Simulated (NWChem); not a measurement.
# C4H4O (furan) at HF/def2-SVP

What is the vertical ionisation energy of C4H4O (furan) at HF/def2-SVP? 

The results are computed with NWChem 7.3.0.

**What was measured.**

NIST CCCBDB quotes, for the gas: dipole moment 0.66 D.

How close the calculation comes is told below.

### 1 The structure to begin with

C4H4O has 9 atoms, charge 0, and is taken as a singlet. SMILES: `c1ccoc1`. Geometry: relaxed at PBE0-D4/def2-TZVP.

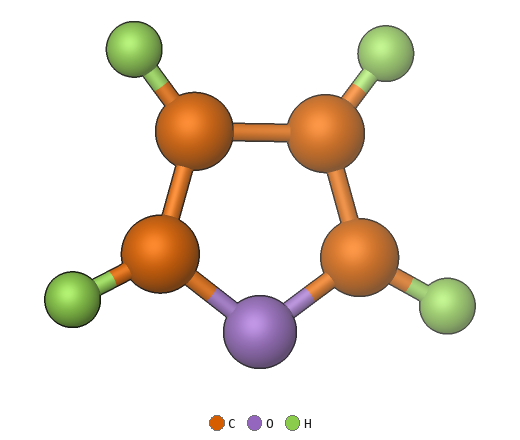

Viewed from a chosen angle; carbon orange, oxygen purple, hydrogen green.

### 2 A single-point energy at HF/def2-SVP

The input, c4h4o.nw:

```
start c4h4o
memory stack 880 mb heap 220 mb global 1100 mb

geometry noautosym nocenter noautoz
  C      0.281100     0.977400    -0.084000
  C      0.817600    -0.248800    -0.579600
  C     -0.000500    -1.224800    -0.122600
  O     -1.001000    -0.697400     0.616400
  C     -0.817300     0.641100     0.630900
  H      0.663600     1.973100    -0.240900
  H      1.694300    -0.382300    -1.192800
  H     -0.006600    -2.296600    -0.230700
  H     -1.542600     1.212000     1.186300
end

basis spherical bse
  * library def2-SVP
end

scf
  singlet
  rhf
  thresh 1e-08
  maxiter 80
  noprint "final vectors analysis"
end

task scf
```

Run with:

```console
$ nwchem c4h4o.nw > c4h4o.out
```

Standard output:

```text
Northwest Computational Chemistry Package (NWChem) 7.3.0
             --------------------------------------------------------

           Job information
           ---------------

    nwchem branch   = 7.3.0
    use scalapack   = T
    input           = c4h4o.nw
    prefix          = c4h4o.
    data base       = ./c4h4o.db
    status          = startup
    nproc           =        1

           Memory information
           ------------------

    heap     =     28835840 doubles =      220.0 Mbytes
    stack    =    115343357 doubles =      880.0 Mbytes
    global   =    144179200 doubles =     1100.0 Mbytes (distinct from heap & stack)
    total    =    288358397 doubles =     2200.0 Mbytes
    verify   = yes
    hardfail = no

           Directory information
           ---------------------

  0 permanent = .
  0 scratch   = .

                                NWChem Input Module
                                -------------------

 Scaling coordinates for geometry "geometry" by  1.889725989
 (inverse scale =  0.529177249)

                             Geometry "geometry" -> ""
                             -------------------------

 Output coordinates in angstroms (scale by  1.889725989 to convert to a.u.)

  No.       Tag          Charge          X              Y              Z
 ---- ---------------- ---------- -------------- -------------- --------------
    1 C                    6.0000     0.28110000     0.97740000    -0.08400000
    2 C                    6.0000     0.81760000    -0.24880000    -0.57960000
    3 C                    6.0000    -0.00050000    -1.22480000    -0.12260000
    4 O                    8.0000    -1.00100000    -0.69740000     0.61640000
    5 C                    6.0000    -0.81730000     0.64110000     0.63090000
    6 H                    1.0000     0.66360000     1.97310000    -0.24090000
    7 H                    1.0000     1.69430000    -0.38230000    -1.19280000
    8 H                    1.0000    -0.00660000    -2.29660000    -0.23070000
    9 H                    1.0000    -1.54260000     1.21200000     1.18630000

      Atomic Mass
      -----------

      C                 12.000000
      O                 15.994910
      H                  1.007825

 Effective nuclear repulsion energy (a.u.)     161.7916556127

            Nuclear Dipole moment (a.u.)
            ----------------------------
        X                 Y               Z
 ---------------- ---------------- ----------------
   -10.4197601284    -7.9436521656     6.6542921236

            XYZ format geometry
            -------------------
     9
 geometry
 C                     0.28110000     0.97740000    -0.08400000
 C                     0.81760000    -0.24880000    -0.57960000
 C                    -0.00050000    -1.22480000    -0.12260000
 O                    -1.00100000    -0.69740000     0.61640000
 C                    -0.81730000     0.64110000     0.63090000
 H                     0.66360000     1.97310000    -0.24090000
 H                     1.69430000    -0.38230000    -1.19280000
 H                    -0.00660000    -2.29660000    -0.23070000
 H                    -1.54260000     1.21200000     1.18630000

 ==============================================================================
                                internuclear distances
 ------------------------------------------------------------------------------
       center one      |      center two      | atomic units |  angstroms
 ------------------------------------------------------------------------------
    2 C                |   1 C                |     2.69710  |     1.42724
    3 C                |   2 C                |     2.55687  |     1.35304
    4 O                |   3 C                |     2.55307  |     1.35103
    5 C                |   1 C                |     2.55684  |     1.35302
    5 C                |   4 O                |     2.55326  |     1.35112
    6 H                |   1 C                |     2.03735  |     1.07812
    7 H                |   2 C                |     2.03744  |     1.07816
    8 H                |   3 C                |     2.03572  |     1.07725
    9 H                |   5 C                |     2.03570  |     1.07724
 ------------------------------------------------------------------------------
                         number of included internuclear distances:          9
 ==============================================================================

 ==============================================================================
                                 internuclear angles
 ------------------------------------------------------------------------------
        center 1       |       center 2       |       center 3       |  degrees
 ------------------------------------------------------------------------------
    2 C                |   1 C                |   5 C                |   105.97
    2 C                |   1 C                |   6 H                |   127.56
    5 C                |   1 C                |   6 H                |   126.47
    1 C                |   2 C                |   3 C                |   105.97
    1 C                |   2 C                |   7 H                |   127.56
    3 C                |   2 C                |   7 H                |   126.47
    2 C                |   3 C                |   4 O                |   110.54
    2 C                |   3 C                |   8 H                |   133.41
    4 O                |   3 C                |   8 H                |   116.05
    3 C                |   4 O                |   5 C                |   106.97
    1 C                |   5 C                |   4 O                |   110.54
    1 C                |   5 C                |   9 H                |   133.42
    4 O                |   5 C                |   9 H                |   116.04
 ------------------------------------------------------------------------------
                            number of included internuclear angles:         13
 ==============================================================================

 Summary of "ao basis" -> "" (spherical)
 ------------------------------------------------------------------------------
       Tag                 Description            Shells   Functions and Types
 ---------------- ------------------------------  ------  ---------------------
 *                          def2-SVP                  on all atoms

                      Basis "ao basis" -> "ao basis" (spherical)
                      -----
  [basis functions not shown]

 Summary of "ao basis" -> "ao basis" (spherical)
 ------------------------------------------------------------------------------
       Tag                 Description            Shells   Functions and Types
 ---------------- ------------------------------  ------  ---------------------
 C                          def2-SVP                 6       14   3s2p1d
 O                          def2-SVP                 6       14   3s2p1d
 H                          def2-SVP                 3        5   2s1p

                                 NWChem SCF Module
                                 -----------------

  ao basis        = "ao basis"
  functions       =    90
  atoms           =     9
  closed shells   =    18
  open shells     =     0
  charge          =   0.00
  wavefunction    = RHF
  input vectors   = atomic
  output vectors  = ./c4h4o.movecs
  use symmetry    = F
  symmetry adapt  = F

 Summary of "ao basis" -> "ao basis" (spherical)
 ------------------------------------------------------------------------------
       Tag                 Description            Shells   Functions and Types
 ---------------- ------------------------------  ------  ---------------------
 C                          def2-SVP                 6       14   3s2p1d
 O                          def2-SVP                 6       14   3s2p1d
 H                          def2-SVP                 3        5   2s1p

 Forming initial guess at       0.0s

      Superposition of Atomic Density Guess
      -------------------------------------

 Sum of atomic energies:        -227.18751202

      Non-variational initial energy
      ------------------------------

 Total energy =    -230.576773
 1-e energy   =    -627.150721
 2-e energy   =     234.782292
 HOMO         =      -0.240371
 LUMO         =       0.030596

 Starting SCF solution at       0.2s

 ----------------------------------------------
         Quadratically convergent ROHF

 Convergence threshold     :          1.000E-08
 Maximum no. of iterations :           80
 Final Fock-matrix accuracy:          1.000E-10
 ----------------------------------------------

              iter       energy          gnorm     gmax       time
             ----- ------------------- --------- --------- --------
                 1     -228.3958378417  8.40D-01  1.78D-01      0.5
                 2     -228.4479258895  2.92D-01  8.15D-02      0.9
                 3     -228.4545133726  2.40D-02  5.57D-03      1.8
                 4     -228.4545588517  3.09D-04  9.35D-05      3.4
                 5     -228.4545588640  8.42D-08  1.78D-08      6.0
                 6     -228.4545588640  7.34D-10  2.22D-10      7.5

       Final RHF  results
       ------------------

         Total SCF energy =   -228.454558863981
      One-electron energy =   -630.145434250657
      Two-electron energy =    239.899219773985
 Nuclear repulsion energy =    161.791655612691

        Time for solution =      7.4s

             Final eigenvalues
             -----------------

              1
    1  -20.6172
    2  -11.2895
    3  -11.2895
    4  -11.2316
    5  -11.2307
    6   -1.4526
    7   -1.0768
    8   -0.9991
    9   -0.8075
   10   -0.7726
   11   -0.7426
   12   -0.6392
   13   -0.6121
   14   -0.5784
   15   -0.5694
   16   -0.5420
   17   -0.3996
   18   -0.3230
   19    0.1598
   20    0.2039
   21    0.2291
   22    0.2321
   23    0.2355
   24    0.2466
   25    0.3324
   26    0.3759
   27    0.4401
   28    0.5119

 center of mass
 --------------
 x =  -0.32849331 y =  -0.24740009 z =   0.20872931

 moments of inertia (a.u.)
 ------------------
         249.635414567458         -10.682231403172          88.421136338138
         -10.682231403172         192.753579327387         -12.399460614859
          88.421136338138         -12.399460614859         318.941905026675

  Mulliken analysis of the total density
  --------------------------------------

    Atom       Charge   Shell Charges
 -----------   ------   -------------------------------------------------------
    1 C    6     6.11   1.99  0.87  0.30  2.05  0.86  0.04
    2 C    6     6.11   1.99  0.87  0.30  2.05  0.86  0.04
    3 C    6     5.79   1.99  0.88  0.23  1.96  0.65  0.08
    4 O    8     8.41   1.99  1.07  0.70  2.86  1.77  0.02
    5 C    6     5.79   1.99  0.88  0.23  1.96  0.65  0.08
    6 H    1     0.95   0.75  0.17  0.03
    7 H    1     0.95   0.75  0.17  0.03
    8 H    1     0.94   0.76  0.16  0.03
    9 H    1     0.94   0.76  0.16  0.03

       Multipole analysis of the density wrt the origin
       ------------------------------------------------

     L   x y z        total         open         nuclear
     -   - - -        -----         ----         -------
     0   0 0 0      0.000000      0.000000     36.000000

     1   1 0 0      0.222651      0.000000    -10.419760
     1   0 1 0      0.152538      0.000000     -7.943652
     1   0 0 1     -0.136235      0.000000      6.654292

     2   2 0 0    -21.728633      0.000000     79.275781
     2   1 1 0     -1.050723      0.000000      5.998465
     2   1 0 1     -1.623929      0.000000    -53.651017
     2   0 2 0    -18.809840      0.000000    115.144202
     2   0 1 1      1.258126      0.000000      7.890945
     2   0 0 2    -22.707660      0.000000     37.557858

 Task  times  cpu:        7.5s     wall:        7.5s
 Total times  cpu:        7.5s     wall:        7.5s
```

Wall time 8.1 s (1 thread of AMD EPYC 9R45 (Zen 5), shared host); peak memory 0.1 GiB.

### 3 The doublet cation, same level

The input, c4h4o.nw:

```
start c4h4o
title "C4H4O hf"
memory total 2200 mb
charge 1

geometry units atomic noautosym nocenter noautoz
  C      0.53120201     1.84701831    -0.15873699
  C      1.54504008    -0.47016386    -1.09528526
  C     -0.00094486    -2.31453656    -0.23168042
  O     -1.89161585    -1.31789500     1.16482718
  C     -1.54447316     1.21150342     1.19222821
  H      1.25402226     3.72861862    -0.45523502
  H      3.20176297    -0.72244230    -2.25406532
  H     -0.01247219    -4.33994502    -0.43595982
  H     -2.91509152     2.29034806     2.24178210
end

basis "ao basis" spherical bse
  * library def2-SVP
end

scf
  doublet
  uhf
  thresh 1e-08
  maxiter 80
  print low
end

task scf energy
```

Run with:

```console
$ nwchem c4h4o.nw > c4h4o.out
```

Standard output:

```text
Northwest Computational Chemistry Package (NWChem) 7.3.0
             --------------------------------------------------------

           Job information
           ---------------

    nwchem branch   = 7.3.0
    use scalapack   = T
    input           = c4h4o.nw
    prefix          = c4h4o.
    data base       = ./c4h4o.db
    status          = startup
    nproc           =        1

           Memory information
           ------------------

    heap     =     72089596 doubles =      550.0 Mbytes
    stack    =     72089601 doubles =      550.0 Mbytes
    global   =    144179200 doubles =     1100.0 Mbytes (distinct from heap & stack)
    total    =    288358397 doubles =     2200.0 Mbytes
    verify   = yes
    hardfail = no

           Directory information
           ---------------------

  0 permanent = .
  0 scratch   = .

                                NWChem Input Module
                                -------------------

                                     C4H4O hf
                                     --------

                             Geometry "geometry" -> ""
                             -------------------------

 Output coordinates in a.u. (scale by  1.000000000 to convert to a.u.)

  No.       Tag          Charge          X              Y              Z
 ---- ---------------- ---------- -------------- -------------- --------------
    1 C                    6.0000     0.53120201     1.84701831    -0.15873699
    2 C                    6.0000     1.54504008    -0.47016386    -1.09528526
    3 C                    6.0000    -0.00094486    -2.31453656    -0.23168042
    4 O                    8.0000    -1.89161585    -1.31789500     1.16482718
    5 C                    6.0000    -1.54447316     1.21150342     1.19222821
    6 H                    1.0000     1.25402226     3.72861862    -0.45523502
    7 H                    1.0000     3.20176297    -0.72244230    -2.25406532
    8 H                    1.0000    -0.01247219    -4.33994502    -0.43595982
    9 H                    1.0000    -2.91509152     2.29034806     2.24178210

      Atomic Mass
      -----------

      C                 12.000000
      O                 15.994910
      H                  1.007825

 Effective nuclear repulsion energy (a.u.)     161.7916440321

            Nuclear Dipole moment (a.u.)
            ----------------------------
        X                 Y               Z
 ---------------- ---------------- ----------------
   -10.4197608600    -7.9436527800     6.6542926200

            XYZ format geometry
            -------------------
     9
 geometry
 C                     0.28110002     0.97740007    -0.08400000
 C                     0.81760006    -0.24880002    -0.57960004
 C                    -0.00050000    -1.22480009    -0.12260001
 O                    -1.00100007    -0.69740005     0.61640004
 C                    -0.81730006     0.64110005     0.63090004
 H                     0.66360005     1.97310014    -0.24090002
 H                     1.69430012    -0.38230003    -1.19280009
 H                    -0.00660000    -2.29660017    -0.23070002
 H                    -1.54260011     1.21200009     1.18630008

 ==============================================================================
                                internuclear distances
 ------------------------------------------------------------------------------
       center one      |      center two      | atomic units |       a.u.
 ------------------------------------------------------------------------------
    2 C                |   1 C                |     2.69710  |     2.69710
    3 C                |   2 C                |     2.55687  |     2.55687
    4 O                |   3 C                |     2.55307  |     2.55307
    5 C                |   1 C                |     2.55684  |     2.55684
    5 C                |   4 O                |     2.55326  |     2.55326
    6 H                |   1 C                |     2.03735  |     2.03735
    7 H                |   2 C                |     2.03744  |     2.03744
    8 H                |   3 C                |     2.03572  |     2.03572
    9 H                |   5 C                |     2.03570  |     2.03570
 ------------------------------------------------------------------------------
                         number of included internuclear distances:          9
 ==============================================================================

 ==============================================================================
                                 internuclear angles
 ------------------------------------------------------------------------------
        center 1       |       center 2       |       center 3       |  degrees
 ------------------------------------------------------------------------------
    2 C                |   1 C                |   5 C                |   105.97
    2 C                |   1 C                |   6 H                |   127.56
    5 C                |   1 C                |   6 H                |   126.47
    1 C                |   2 C                |   3 C                |   105.97
    1 C                |   2 C                |   7 H                |   127.56
    3 C                |   2 C                |   7 H                |   126.47
    2 C                |   3 C                |   4 O                |   110.54
    2 C                |   3 C                |   8 H                |   133.41
    4 O                |   3 C                |   8 H                |   116.05
    3 C                |   4 O                |   5 C                |   106.97
    1 C                |   5 C                |   4 O                |   110.54
    1 C                |   5 C                |   9 H                |   133.42
    4 O                |   5 C                |   9 H                |   116.04
 ------------------------------------------------------------------------------
                            number of included internuclear angles:         13
 ==============================================================================

 Summary of "ao basis" -> "" (spherical)
 ------------------------------------------------------------------------------
       Tag                 Description            Shells   Functions and Types
 ---------------- ------------------------------  ------  ---------------------
 *                          def2-SVP                  on all atoms

                      Basis "ao basis" -> "ao basis" (spherical)
                      -----
  [basis functions not shown]

 Summary of "ao basis" -> "ao basis" (spherical)
 ------------------------------------------------------------------------------
       Tag                 Description            Shells   Functions and Types
 ---------------- ------------------------------  ------  ---------------------
 C                          def2-SVP                 6       14   3s2p1d
 O                          def2-SVP                 6       14   3s2p1d
 H                          def2-SVP                 3        5   2s1p

                                 NWChem SCF Module
                                 -----------------

                                     C4H4O hf

  ao basis        = "ao basis"
  functions       =    90
  atoms           =     9
  alpha electrons =    18
  beta  electrons =    17
  charge          =   1.00
  wavefunction    = UHF
  input vectors   = atomic
  output vectors  = ./c4h4o.movecs
  use symmetry    = F
  symmetry adapt  = F

 Forming initial guess at       0.0s

 Starting SCF solution at       0.1s

       Final UHF  results
       ------------------

         Total SCF energy =   -228.172022669337
      One electron energy =   -620.608907811634
      Two electron energy =    230.645241110166
 Nuclear repulsion energy =    161.791644032132

                       Sz =      0.5000
                 Sz(Sz+1) =      0.7500
                      S^2 =      0.8039

        Time for solution =     15.8s

 Task  times  cpu:       15.9s     wall:       15.9s
 Total times  cpu:       15.9s     wall:       15.9s
```

Run time: 17 s. Hardware: 1 thread of AMD EPYC 9R45 (Zen 5), shared host; peak memory 0.1 GiB.

### 4 What came out

Level: HF/def2-SVP.

| quantity | value |
| --- | --- |
| singlet C4H4O: total energy | -228.45456 Eh |
| singlet C4H4O: dipole moment | 0.77 D |
| doublet cation: total energy | -228.17202 Eh |
| doublet cation: ⟨S²⟩ | 0.804 |
| vertical ionisation energy (to the doublet cation) | 7.688 eV |

The vertical ionisation energy comes to 7.69 eV (742 kJ/mol). At HF/def2-SVP: The measured dipole moment is 0.66 D (NIST CCCBDB); the computed value is 0.11 D (16 %) too high.
